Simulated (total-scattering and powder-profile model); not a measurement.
# The size of a FeSb₃ particle from small-angle scattering

A sphere 1.2 nm across, with 38 atoms, was cut from crystalline FeSb₃, and its scattering of X-rays was summed over all pairs of atoms. It lies in vacuum.

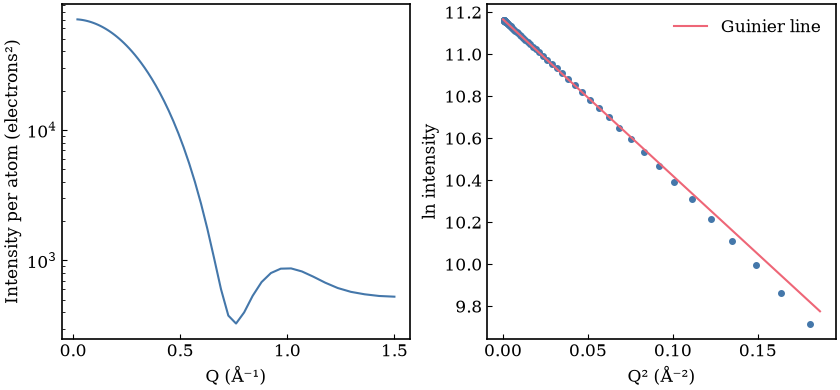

At small Q the intensity follows exp(−Q²R_g²/3). The slope of ln I against Q² is −7.4 Å², so R_g = √(3 × 7.4) = 4.7 Å; the atoms' positions give 4.6 Å. For a smooth sphere R_g = √(3/5) R, 4.6 Å for the radius of 6 Å. The first minimum, at 0.76 Å⁻¹, tells the size too: a sphere has it where QR = 4.49, so R = 5.9 Å.

Values given without a source come from calculations.
